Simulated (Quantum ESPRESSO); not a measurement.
# The K edge of Mg: what the core hole does

Mg, cubic, space group Im3̄m (No. 229), a = 2.953 Å. The nearest neighbours of the Mg atom in question are 14 Mg at 2.56 to 2.95 Å. The Mg K edge was computed with LDA in Quantum ESPRESSO's XSpectra, from dipole transitions into the empty bands. Each line is drawn as a Lorentzian of 0.4 eV half width that widens to 1.75 eV at 25 eV.

Both curves are for the same site and scaled to the same mean over the first 20 eV, so a change of the whole doesn't show. Each counts energy from its own Fermi level.

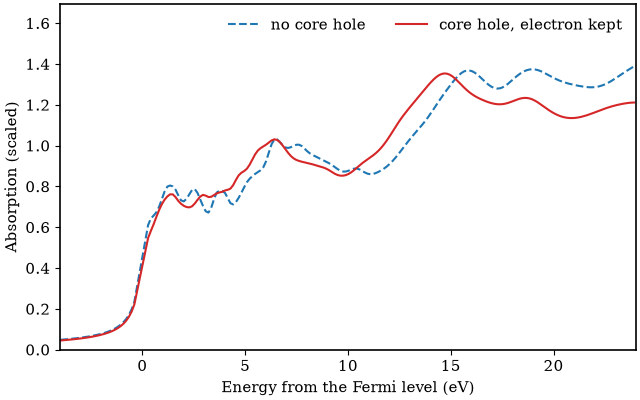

Point by point the curves differ by up to 13 % of the greatest height. A strong maximum stays near 6.4 eV. The cell is small for a core hole: its images are 6.4 Å away. Mg normally takes another structure (P6₃/mmc).

The underlying crystal structure is not the ambient form of Mg, or its cell was measured under non-ambient conditions.

Run times and hardware (LDA, Mg, cutoff 40 Ry), all on 4 MPI ranks of Arm Neoverse V1, shared host:

| program | run | atoms | k-mesh | core hole | wall time |
| --- | --- | --- | --- | --- | --- |
| Quantum ESPRESSO's pw.x | SCF | 1 | 13×13×13 | – | 1.3 s |
| Quantum ESPRESSO's xspectra.x | absorption spectrum | 1 | 14×14×14 | – | 16 s |
| Quantum ESPRESSO's pw.x | SCF | 15 | 6×6×6 | XCH | 38 s |
| Quantum ESPRESSO's xspectra.x | absorption spectrum | 15 | 6×6×6 | XCH | 8.4 min |

Each time is that of one step. Some steps read the files of earlier runs, which need not all be listed here.

[This study's Quantum ESPRESSO runs used version 7.5.]
